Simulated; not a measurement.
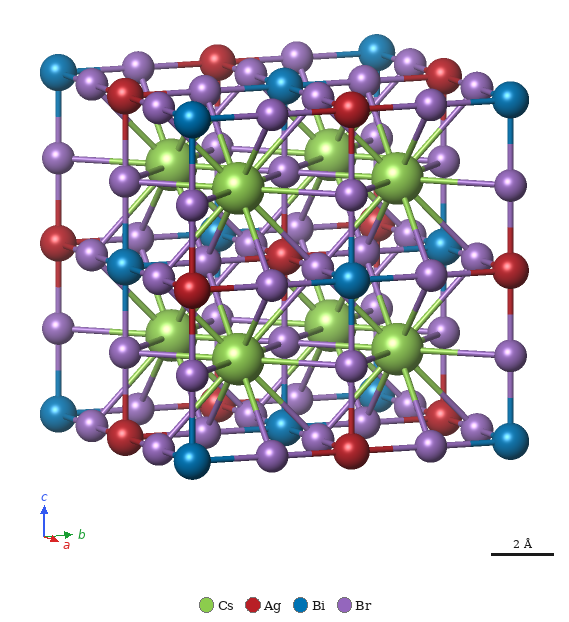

Fig. 1: The structure (ball-and-stick view of the cell 4 times as large as that of the calculation, set on its symmetry axes, seen slightly off an axis).

Single-point calculation, with input and output: Cs₂AgBiBr₆

System: Cs₂AgBiBr₆ (10 atoms in the cell).
Method: DFT PBE, scalar-relativistic, plane waves, PAW, no spin polarisation.

The structure derives from an entry of the Crystallography Open Database. Figures and captions count atoms from 1; the log counts them from 0 in places.

What the program printed:
```
Engine: dft, aarch64-unknown-linux-gnu
Pseudopotentials: kind: paw
Pseudopotential: Cs, paw, valence charge 9, recommended cutoff 420 eV (normal), Cs.paw
Pseudopotential: Ag, paw, valence charge 19, recommended cutoff 420 eV (normal), Ag.paw
Pseudopotential: Bi, paw, valence charge 15, recommended cutoff 420 eV (normal), Bi.paw
Pseudopotential: Br, paw, valence charge 7, recommended cutoff 420 eV (normal), Br.paw
Functional definition: PBE
  parameter kappa = 0.804
  parameter beta = 0.06672455060314922
  exchange = pbe_x(kappa = kappa, mu = beta*pi^2/3)
  correlation = pbe_c(beta = beta)
Crystal: 10 atoms, lattice volume = 354.270 Å³
Basis set: ecut = 420 eV, 6879 PW (Γ), exchange–correlation on 108×108×108 points (8 copies of the dense FFT grid, shifted against one another)
Bands: 57, of which v1, the nominal top of the filled ones, is band 47 counted from 1 (46 counted from 0)
Symmetry: 48 space group operations
Space group: Fm-3m (ITA 225), of the structure as read, at distance tolerance 7.1e-5 Å
k-points: 8 of 64
Non-local potential: Cs, projectors of the file, l = 0: 3, l = 1: 2, l = 2: 2, l = 3: 2
Non-local potential: Ag, projectors of the file, l = 0: 3, l = 1: 2, l = 2: 2, l = 3: 1
Non-local potential: Bi, projectors of the file, l = 0: 2, l = 1: 2, l = 2: 2, l = 3: 2
Non-local potential: Br, projectors of the file, l = 0: 2, l = 1: 2, l = 2: 2
PAW form: soft (Blöchl's): semilocal exchange-correlation on the pseudo side does not see the compensation charge
PAW one-centre angular grid: Cs, 194 points (default); XC on 64 Gauss nodes
PAW one-centre angular grid: Ag, 590 points (default); XC on 64 Gauss nodes
PAW one-centre angular grid: Bi, 590 points (default); XC on 64 Gauss nodes
PAW one-centre angular grid: Br, 110 points (default); XC on 64 Gauss nodes
Initial density: superposition of atomic densities (neutral atoms: chi_scale 0, normalization atom), corrected by the library's trained network
Initial wavefunctions: pseudopotential atomic-orbital guess
Functional: x = pbe(κ = 0.804, μ = 0.2195149727645171), c = pbe(β = 0.06672455060314922)
SCF iter   1: F=—  HF=-48039.027767 eV  |F-HF|=—  |Δ(HF+E_count)|=         —  Δρ=7.52e-4  dr2=1.46e-3  ethr=1.77e-3  ⟨swp⟩=11.4  Hψ=2370  notcnv=0  defer=4
preconditioner: auto → Resta (q_TF=auto, 2.187 Å⁻¹)  ε∞=3.7  [insulator: Δε(μ)=1.246 eV  Ē_g=10.218 eV  σ=0.100 eV  W_gap=1.00  n_scr=58 (ndim 8)  ℏωp=16.7 eV  f_vac=0.040  D(μ)=0.00/eV (n_scr^D=0)  ε∞_Penn≈3.7]
SCF iter   2: F=—  HF=-48039.034972 eV  |F-HF|=—  |Δ(HF+E_count)|=   7.20e-3  Δρ=3.89e-4  dr2=7.67e-4  ethr=1.55e-6  ⟨swp⟩=3.0  Hψ=1190  notcnv=0  defer=4
SCF iter   3: F=—  HF=-48039.035026 eV  |F-HF|=—  |Δ(HF+E_count)|=   5.40e-5  Δρ=1.27e-4  dr2=6.69e-5  ethr=8.15e-7  ⟨swp⟩=2.0  Hψ=661  notcnv=0  defer=1
automatic band count: iteration 3 solves 56 bands in place of 57: the levels show a gap, and the empty bands left out lie too high to hold charge; the band table lists the bands solved (type scf.n_extra_bands for more)
SCF iter   4: F=—  HF=-48039.035019 eV  |F-HF|=—  |Δ(HF+E_count)|=   6.81e-6  Δρ=6.83e-5  dr2=2.09e-5  ethr=7.12e-8  ⟨swp⟩=2.0  Hψ=664  notcnv=0  defer=1
SCF iter   5: F=—  HF=-48039.035026 eV  |F-HF|=—  |Δ(HF+E_count)|=   7.58e-6  Δρ=2.63e-5  dr2=2.77e-6  ethr=2.23e-8  ⟨swp⟩=2.0  Hψ=793  notcnv=0  defer=1
SCF iter   6: F=—  HF=-48039.035027 eV  |F-HF|=—  |Δ(HF+E_count)|=   3.18e-7  Δρ=5.38e-6  dr2=1.63e-7  ethr=2.94e-9  ⟨swp⟩=2.0  Hψ=793  notcnv=0  defer=1
SCF iter   7: F=-48039.035027 eV  HF=-48039.035027 eV  |F-HF|=2.87e-8  |Δ(HF+E_count)|=   2.10e-7  Δρ=1.70e-6  dr2=1.91e-8  ethr=1.06e-10  ⟨swp⟩=11.8  Hψ=2171  notcnv=0
SCF 1 converged in 7 iterations: F = -48039.035027 eV  dr2 = 1.91e-8
  greatest PAW one-centre occupation: 1.000 electrons in one spin orbital (limit 2), on the Ag atom at site 2 (counted from 0), in its partial waves of l = 0
SCF converged after 7 iterations
Free energy (F): -48039.035027 eV
Harris-Foulkes:  -48039.035027 eV  (|F-HF|=2.87e-8)
Internal energy: -48039.035027 eV  (E = F + TS)
E sigma→0 (E₀):  -48039.035027 eV
Fermi energy:    5.081570 eV
--- Per-component energies (eV) ---
  E_band       = -798.368056
  E_kinetic    = 1916.265504
  E_local      = -8312.159818  (includes V_loc(G=0)·N_el)
  E_nonlocal   = 1128.610319
  E_hartree    = 3268.065942
  E_xc         = -2272.959211
  E_vxc        = -1254.565396  (∫ρ·V_xc dr)
  E_paw        = -38180.889322  (= ΣΔE_a)
  E_vpaw       = -812.646661  (= ΣTr[D̂ρ^β])
  E_aug_tail   = -0.000082  (compensation charges beyond the density's cutoff)
  E_ewald      = -5585.968359
  E_smearing   = -0.000000  (= −TS)
  E_closure    = 0.000000  (closes the sum)
  Σ components = -48039.035027   (vs F -48039.035027, Δ=0.00e0)
--- Forces (eV/Å), atoms counted from 1 ---
  atom   1  Cs    -0.00000000     0.00000000     0.00000000
  atom   2  Cs    -0.00000000    -0.00000000     0.00000000
  atom   3  Ag     0.00000000    -0.00000000     0.00000000
  atom   4  Bi    -0.00000000     0.00000000     0.00000000
  atom   5  Br    -0.00000000     0.29036957    -0.00000000
  atom   6  Br    -0.29036957     0.00000000     0.00000000
  atom   7  Br    -0.00000000    -0.29036957     0.00000000
  atom   8  Br     0.29036957    -0.00000000     0.00000000
  atom   9  Br     0.00000000     0.00000000     0.29036957
  atom  10  Br    -0.00000000     0.00000000    -0.29036957
  max |Σ_I F_I| component: 1.11e-16 eV/Å
--- Stress (GPa, compression-positive) ---
        1.865022       0.000000       0.000000
        0.000000       1.865022      -0.000000
        0.000000       0.000000       1.865022
  P = ⅓ Tr σ = 1.8650 GPa (18.650 kbar)
--- Band table (eV; the first three rows and the last of 8) ---
  k-point 0: bands = ["-85.8803", "-49.4050", "-49.4050", "-49.4050", "-18.6647", "-18.6647", "-18.6211", "-18.6211", "-18.6211", "-16.3477", "-16.3413", "-10.4345", "-9.7807", "-9.7807", "-9.7807", "-9.5674", "-9.5674", "-5.9842", "-3.2520", "-3.2520", "-3.2520", "-3.1872", "-3.1872", "-3.1872", "0.1226", "0.1226", "0.1226", "0.6320", "0.6320", "1.1135", "1.1135", "1.1135", "1.4516", "2.3275", "2.3275", "2.3275", "2.5860", "2.5860", "2.5860", "2.7894", "2.7894", "2.7894", "3.2020", "3.2020", "3.2020", "3.7514", "3.7514", "6.7616", "6.7616", "6.7616", "8.0544", "8.9417", "8.9417", "9.4976", "9.6102", "9.8221"]
  k-point 1: bands = ["-85.8803", "-49.4050", "-49.4050", "-49.4050", "-18.6647", "-18.6647", "-18.6211", "-18.6211", "-18.6211", "-16.3466", "-16.3420", "-10.3894", "-9.8548", "-9.7631", "-9.7631", "-9.5880", "-9.5880", "-5.9214", "-3.2319", "-3.2319", "-3.2052", "-3.1852", "-3.1852", "-3.1606", "-0.2592", "-0.0256", "-0.0256", "1.0202", "1.0202", "1.1097", "1.1589", "1.1589", "1.7306", "2.1885", "2.1885", "2.2668", "2.5939", "2.5939", "2.6666", "2.7925", "2.7925", "2.8489", "2.9206", "2.9206", "3.1017", "3.3644", "3.3644", "6.2342", "7.4551", "7.4551", "8.6164", "9.2908", "9.2908", "9.5377", "10.0036", "10.1194"]
  k-point 2: bands = ["-85.8803", "-49.4050", "-49.4050", "-49.4050", "-18.6647", "-18.6647", "-18.6211", "-18.6211", "-18.6211", "-16.3441", "-16.3441", "-10.3288", "-9.9436", "-9.7401", "-9.7401", "-9.6140", "-9.6140", "-5.8579", "-3.1984", "-3.1984", "-3.1965", "-3.1965", "-3.1459", "-3.1450", "-0.5278", "-0.1113", "-0.1113", "1.1357", "1.1996", "1.1996", "1.6093", "1.6287", "1.6287", "2.0965", "2.0965", "2.1012", "2.1012", "2.3876", "2.6168", "2.6168", "2.8538", "2.8950", "2.9037", "2.9037", "3.0616", "3.1647", "3.1647", "5.7145", "8.1642", "8.1642", "9.3675", "9.5176", "9.8335", "9.8335", "10.0363", "10.0363"]
  k-point 7: bands = ["-85.8803", "-49.4050", "-49.4050", "-49.4050", "-18.6647", "-18.6647", "-18.6211", "-18.6211", "-18.6211", "-16.3440", "-16.3440", "-10.3095", "-9.8740", "-9.7872", "-9.7872", "-9.6467", "-9.5962", "-5.8430", "-3.1780", "-3.1780", "-3.1741", "-3.1731", "-3.1495", "-3.1495", "-0.2806", "0.2699", "0.2699", "0.5906", "0.8313", "1.1190", "1.1190", "1.2592", "1.8277", "1.9541", "1.9541", "2.1420", "2.2882", "2.3041", "2.3041", "2.6602", "2.6602", "2.7382", "2.8613", "2.9531", "2.9531", "3.1543", "4.3489", "7.0822", "7.4748", "7.4748", "9.7354", "10.2006", "10.2006", "10.3076", "10.4340", "10.4340"]
```

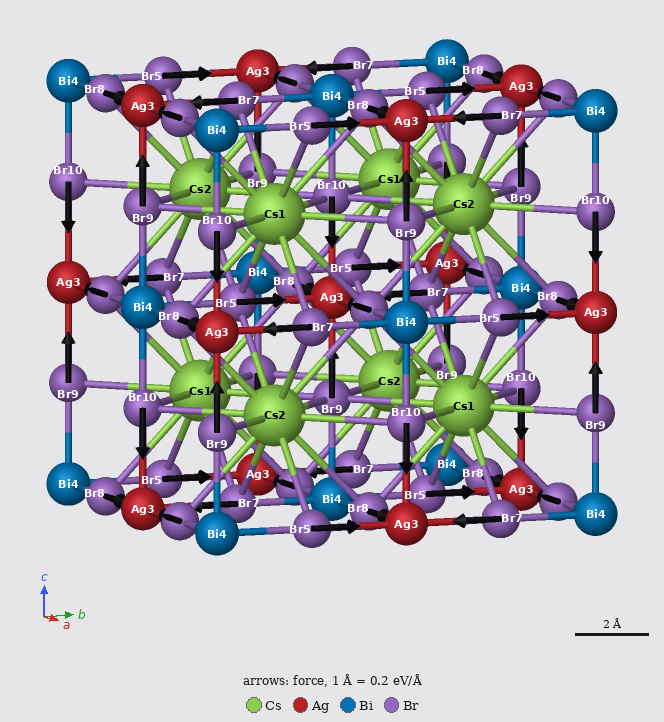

Fig. 2: Forces on the atoms as black arrows (ball-and-stick view of the cell 4 times as large as that of the calculation, set on its symmetry axes, seen slightly off an axis; atoms are numbered from 1 in the order of the input). The largest act on all 6 Br atoms (0.29 eV/Å). The geometry is not a stationary point of this energy.

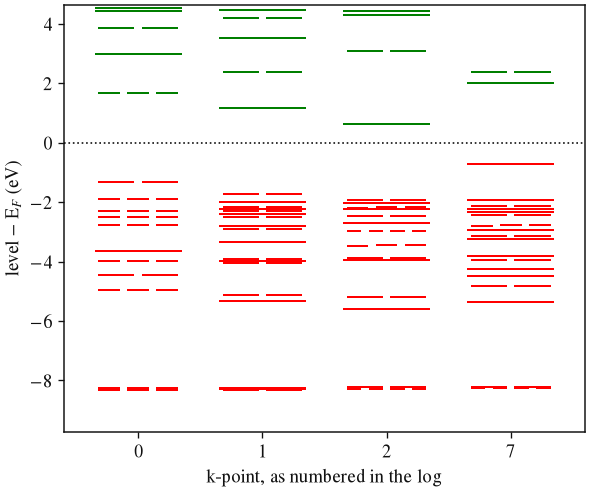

Fig. 3: Kohn–Sham levels near the Fermi level (dotted) at the few k-points that the log prints; levels within 0.02 eV of each other stand side by side. Among these points the highest filled and lowest empty levels are 1.37 eV apart; the gap on the full mesh, 1.26 eV, has an edge at a point that isn't printed.

This output came from the following input.

Input:
```yaml
crystal:
  lattice:
    - [0.0, 5.6161, 5.6161]
    - [5.6161, 0.0, 5.6161]
    - [5.6161, 5.6161, 0.0]
  atoms:
    - { symbol: Cs, position: [0.25, 0.25, 0.25] }
    - { symbol: Cs, position: [0.75, 0.75, 0.75] }
    - { symbol: Ag, position: [0.5, 0.5, 0.5] }
    - { symbol: Bi, position: [0.0, 0.0, 0.0] }
    - { symbol: Br, position: [0.25055, 0.74945, 0.25055] }
    - { symbol: Br, position: [0.25055, 0.74945, 0.74945] }
    - { symbol: Br, position: [0.74945, 0.25055, 0.74945] }
    - { symbol: Br, position: [0.74945, 0.25055, 0.25055] }
    - { symbol: Br, position: [0.25055, 0.25055, 0.74945] }
    - { symbol: Br, position: [0.74945, 0.74945, 0.25055] }
basis:
  ecutwfc: 420
kpoints:
  mp_grid: { grid: [4, 4, 4] }
hamiltonian:
  xc: pbe
scf:
  occupations: { method: gaussian, width: 0.1 }
output:
  forces: true
  stress: true
  eigenvalues: true
```

Run as:
```bash
dft run input.yaml --threads 2 --pin off --max-ram 5120MiB --backend cpu --events-out ev --progress --plain --runs-dir out
```

Results in brief:

```json
{"quantity": "outcome", "value": "converged"}
{"quantity": "space group (tolerance 0.01 Å)", "value": "Fm-3m (225)"}
{"quantity": "electrons treated", "value": "94"}
{"quantity": "free energy", "value": "−48039.0350 eV"}
{"quantity": "Fermi energy", "value": "5.082 eV"}
{"quantity": "gap on the k-point mesh", "value": "1.26 eV"}
{"quantity": "pressure", "value": "1.87 GPa"}
{"quantity": "largest force (length of the vector)", "value": "0.290 eV/Å"}
{"quantity": "hardware", "value": "2 threads of Arm Neoverse V2, 24 GiB of memory available, shared host"}
{"quantity": "wall time", "value": "5.4 s (CPU time 10 s)"}
{"quantity": "peak memory", "value": "0.72 GiB"}
```

Notes:

Spin–orbit coupling is left out, which matters for Bi.
